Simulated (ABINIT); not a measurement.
# Rpa calculation, with input and output: MoS₂ (part 1 of 4)

The run: rpa calculation of MoS₂ (R3m, 3 atoms in the cell). Method and program: Kohn-Sham DFT of a periodic cell, LDA, HGH LDA, RPA, no spin polarisation (ABINIT 10.8.3).

The structure derives from an entry of the Crystallography Open Database.

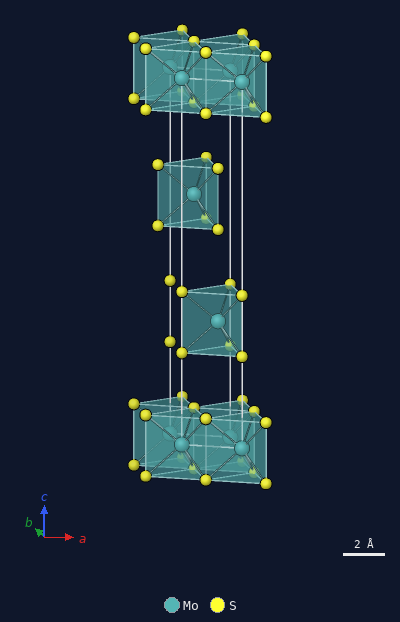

**Figure 1.** The structure (polyhedral view of the cell 3 times as large as that of the calculation, set on its symmetry axes, seen slightly off an axis; polyhedra are completed across the faces of the cell). An atom can appear more than once, as a periodic image.

### The input
```
# Datasets
ndtset 5

# Pseudopotentials
pp_dirpath "./"
pseudos "Mo.hgh, S.hgh"

# Structure
acell 3*1.0
rprim
     2.9857672769     1.7238335410    11.6218156664
    -2.9857672769     1.7238335410    11.6218156664
     0.0000000000    -3.4476670820    11.6218156664
ntypat 2
znucl 42 16
natom 3
typat 1 2 2
xred
            0.0            0.0            0.0
   0.4170000000   0.4170000000   0.4170000000
            1/4            1/4            1/4

# Plane-wave basis
ecut 32.0

# k points
kptopt 1
ngkpt 4 4 4
nshiftk 1
shiftk 0.0 0.0 0.0
istwfk *1

# Exchange and correlation
ixc 7

# Bands and occupations
occopt 1

# SCF cycle
nstep 80
diemac 6.0

# Output
iomode 3
prteig 0
prtebands 0

# Dataset 1: ground state
nband1 9
tolvrs1 1.0e-12
prtden1 1
prtwf1 0

# Dataset 2: empty bands at fixed density
iscf2 -2
getden2 1
nband2 228
nbdbuf2 20
tolwfr2 1.0e-12
nstep2 120
prtden2 0

# Dataset 3: screening
optdriver3 3
getwfk3 2
nband3 95
ecuteps3 5.9
ecutwfn3 19.8
inclvkb3 2
gwcalctyp3 1
gwrpacorr3 1
nfreqim3 10

# Dataset 4: screening
optdriver4 3
getwfk4 2
nband4 148
ecuteps4 7.9
ecutwfn4 19.8
inclvkb4 2
gwcalctyp4 1
gwrpacorr4 1
nfreqim4 10

# Dataset 5: screening
optdriver5 3
getwfk5 2
nband5 208
ecuteps5 9.9
ecutwfn5 19.8
inclvkb5 2
gwcalctyp5 1
gwrpacorr5 1
nfreqim5 10
```

Command:
```bash
mpirun --bind-to none -np 4 abinit run.abi > log 2>&1
```

### What the program printed
```
.Version 10.8.3 of ABINIT
 DATASET    1 : space group R3 m (#160); Bravais hR (rhombohedral)
================================================================================
 Values of the parameters that define the memory need for DATASET  1.
     intxc =       0    ionmov =       0      iscf =       7    lmnmax =       6
     lnmax =       6     mgfft =      64  mpssoang =       3    mqgrid =    3001
     natom =       3  nloc_mem =       1    nspden =       1   nspinor =       1
    nsppol =       1      nsym =       6    n1xccc =       0    ntypat =       2
    occopt =       1   xclevel =       1
       mpw =        3131          nfft =      262144          nkpt =          13
================================================================================
================================================================================

 DATASET    2 : space group R3 m (#160); Bravais hR (rhombohedral)
================================================================================
 Values of the parameters that define the memory need for DATASET  2.
     intxc =       0    ionmov =       0      iscf =      -2    lmnmax =       6
     lnmax =       6     mgfft =      64  mpssoang =       3    mqgrid =    3001
     natom =       3  nloc_mem =       1    nspden =       1   nspinor =       1
    nsppol =       1      nsym =       6    n1xccc =       0    ntypat =       2
    occopt =       1   xclevel =       1
       mpw =        3131          nfft =      262144          nkpt =          13
================================================================================
================================================================================

 DATASET    3 : space group R3 m (#160); Bravais hR (rhombohedral)
================================================================================
 Values of the parameters that define the memory need for DATASET  3.
     intxc =       0    ionmov =       0      iscf =       7    lmnmax =       6
     lnmax =       6     mgfft =      50  mpssoang =       3    mqgrid =    3001
     natom =       3  nloc_mem =       1    nspden =       1   nspinor =       1
    nsppol =       1      nsym =       6    n1xccc =       0    ntypat =       2
    occopt =       1   xclevel =       1
       mpw =        1530          nfft =      125000          nkpt =          13
================================================================================
================================================================================

 DATASET    4 : space group R3 m (#160); Bravais hR (rhombohedral)
================================================================================
 Values of the parameters that define the memory need for DATASET  4.
     intxc =       0    ionmov =       0      iscf =       7    lmnmax =       6
     lnmax =       6     mgfft =      50  mpssoang =       3    mqgrid =    3001
     natom =       3  nloc_mem =       1    nspden =       1   nspinor =       1
    nsppol =       1      nsym =       6    n1xccc =       0    ntypat =       2
    occopt =       1   xclevel =       1
       mpw =        1530          nfft =      125000          nkpt =          13
================================================================================
================================================================================

 DATASET    5 : space group R3 m (#160); Bravais hR (rhombohedral)
================================================================================
 Values of the parameters that define the memory need for DATASET  5.
     intxc =       0    ionmov =       0      iscf =       7    lmnmax =       6
     lnmax =       6     mgfft =      50  mpssoang =       3    mqgrid =    3001
     natom =       3  nloc_mem =       1    nspden =       1   nspinor =       1
    nsppol =       1      nsym =       6    n1xccc =       0    ntypat =       2
    occopt =       1   xclevel =       1
       mpw =        1530          nfft =      125000          nkpt =          13
================================================================================
================================================================================

--------------------------------------------------------------------------------
------------- Echo of variables that govern the present computation ------------
--------------------------------------------------------------------------------
 -outvars: echo values of preprocessed input variables --------
            acell      1.0000000000E+00  1.0000000000E+00  1.0000000000E+00 Bohr
              amu      9.59400000E+01  3.20660000E+01
           diemac      6.00000000E+00
             ecut1     3.20000000E+01 Hartree
             ecut2     3.20000000E+01 Hartree
             ecut3     1.98000000E+01 Hartree
             ecut4     1.98000000E+01 Hartree
             ecut5     1.98000000E+01 Hartree
          ecuteps1     0.00000000E+00 Hartree
          ecuteps2     0.00000000E+00 Hartree
          ecuteps3     5.90000000E+00 Hartree
          ecuteps4     7.90000000E+00 Hartree
          ecuteps5     9.90000000E+00 Hartree
          ecutwfn1     0.00000000E+00 Hartree
          ecutwfn2     0.00000000E+00 Hartree
          ecutwfn3     1.98000000E+01 Hartree
          ecutwfn4     1.98000000E+01 Hartree
          ecutwfn5     1.98000000E+01 Hartree
           getden1          0
           getden2          1
           getden3          0
           getden4          0
           getden5          0
           getwfk1          0
           getwfk2          0
           getwfk3          2
           getwfk4          2
           getwfk5          2
        gwcalctyp1          0
        gwcalctyp2          0
        gwcalctyp3          1
        gwcalctyp4          1
        gwcalctyp5          1
        gwrpacorr1          0
        gwrpacorr2          0
        gwrpacorr3          1
        gwrpacorr4          1
        gwrpacorr5          1
             iscf1          7
             iscf2         -2
             iscf3          7
             iscf4          7
             iscf5          7
              ixc           7
           jdtset        1    2    3    4    5
         kptrlatt        4    0    0      0    4    0      0    0    4
          kptrlen      2.38861382E+01
            natom           3
            nband1          9
            nband2        228
            nband3         95
            nband4        148
            nband5        208
           nbdbuf1          0
           nbdbuf2         20
           nbdbuf3          0
           nbdbuf4          0
           nbdbuf5          0
           ndtset           5
          nfreqim1         -1
          nfreqim2         -1
          nfreqim3         10
          nfreqim4         10
          nfreqim5         10
            ngfft1         64      64      64
            ngfft2         64      64      64
            ngfft3         50      50      50
            ngfft4         50      50      50
            ngfft5         50      50      50
             nkpt          13
           npweps1          0
           npweps2          0
           npweps3        253
           npweps4        375
           npweps5        551
            nstep1         80
            nstep2        120
            nstep3         80
            nstep4         80
            nstep5         80
             nsym           6
           ntypat           2
        optdriver1          0
        optdriver2          0
        optdriver3          3
        optdriver4          3
        optdriver5          3
           prtden1          1
           prtden2          0
           prtden3          1
           prtden4          1
           prtden5          1
        prtebands           0
           prteig           0
            prtwf1          0
            prtwf2          1
            prtwf3          1
            prtwf4          1
            prtwf5          1
            rprim      2.9857672769E+00  1.7238335410E+00  1.1621815666E+01
                      -2.9857672769E+00  1.7238335410E+00  1.1621815666E+01
                       0.0000000000E+00 -3.4476670820E+00  1.1621815666E+01
          spgroup         160
           tolvrs1     1.00000000E-12
           tolvrs2     0.00000000E+00
           tolvrs3     0.00000000E+00
           tolvrs4     0.00000000E+00
           tolvrs5     0.00000000E+00
           tolwfr1     0.00000000E+00
           tolwfr2     1.00000000E-12
           tolwfr3     0.00000000E+00
           tolwfr4     0.00000000E+00
           tolwfr5     0.00000000E+00
            typat      1  2  2
           xangst      0.0000000000E+00  0.0000000000E+00  0.0000000000E+00
                       1.3179010557E-16 -3.7742251628E-17  7.6936499947E+00
                       2.8957146560E-17  1.6224909907E-17  4.6124999969E+00
            xcart      0.0000000000E+00  0.0000000000E+00  0.0000000000E+00
                       2.4904720564E-16 -7.1322518952E-17  1.4538891399E+01
                       5.4721076387E-17  3.0660636141E-17  8.7163617498E+00
             xred      0.0000000000E+00  0.0000000000E+00  0.0000000000E+00
                       4.1700000000E-01  4.1700000000E-01  4.1700000000E-01
                       2.5000000000E-01  2.5000000000E-01  2.5000000000E-01
            znucl       42.00000   16.00000

================================================================================

 chkinp: Checking input parameters for consistency, jdtset=   1.

 chkinp: Checking input parameters for consistency, jdtset=   2.

 chkinp: Checking input parameters for consistency, jdtset=   3.

 chkinp: Checking input parameters for consistency, jdtset=   4.

 chkinp: Checking input parameters for consistency, jdtset=   5.

================================================================================
== DATASET  1 ==================================================================

--- !DatasetInfo
iteration_state: {dtset: 1, }
dimensions: {natom: 3, nkpt: 13, mband: 9, nsppol: 1, nspinor: 1, nspden: 1, mpw: 3131, }
cutoff_energies: {ecut:  32.0, pawecutdg:  -1.0, }
electrons: {nelect:   1.80000000E+01, charge:   0.00000000E+00, occopt:   1.00000000E+00, tsmear:   1.00000000E-02, }
meta: {optdriver: 0, ionmov: 0, optcell: 0, iscf: 7, paral_kgb: 0, }
...

 Exchange-correlation functional for the present dataset will be:
  LDA: Perdew-Wang 92 LSD fit to Ceperley-Alder data - ixc=7
  J.P.Perdew and Y.Wang, PRB 45, 13244 (1992)

 Real(R)+Recip(G) space primitive vectors, cartesian coordinates (Bohr,Bohr^-1):
 R(1)=  2.9857673  1.7238335 11.6218157  G(1)=  0.1674611  0.0966837  0.0286817
 R(2)= -2.9857673  1.7238335 11.6218157  G(2)= -0.1674611  0.0966837  0.0286817
 R(3)=  0.0000000 -3.4476671 11.6218157  G(3)=  0.0000000 -0.1933675  0.0286817
 Unit cell volume ucvol=  3.5890253E+02 bohr^3
 Angles (23,13,12)=  2.85174998E+01  2.85174998E+01  2.85174998E+01 degrees

 getcut: wavevector=  0.0000  0.0000  0.0000  ngfft=  64  64  64
         ecut(hartree)=     32.000   => boxcut(ratio)=   2.07333

--- Pseudopotential description ------------------------------------------------
- pspini: atom type   1  psp file is ./Mo.hgh
  42.00000   6.00000     10605                znucl, zion, pspdat
    3    1    2    0      2001   0.00000      pspcod,pspxc,lmax,lloc,mmax,r2well

 pspatm : COMMENT -
  the projectors are not normalized,
  so that the KB energies are not consistent with
  definition in PRB44, 8503 (1991).
  However, this does not influence the results obtained hereafter.

- pspini: atom type   2  psp file is ./S.hgh
  16.00000   6.00000     10605                znucl, zion, pspdat
    3    1    1    0      2001   0.00000      pspcod,pspxc,lmax,lloc,mmax,r2well

 pspatm : COMMENT -
  the projectors are not normalized,
  so that the KB energies are not consistent with
  definition in PRB44, 8503 (1991).
  However, this does not influence the results obtained hereafter.

   1.06980322E+03                                ecore*ucvol(ha*bohr**3)
--------------------------------------------------------------------------------

================================================================================

--- !BeginCycle
iteration_state: {dtset: 1, }
solver: {iscf: 7, nstep: 80, nline: 4, wfoptalg: 0, }
tolerances: {tolvrs: 1.00E-12, }
...
```

Run time: the ABINIT run behind this (3 atoms in its input) took 17 min on 4 MPI ranks of AMD EPYC 9R45 (Zen 5). The host was shared, so the time is rough.
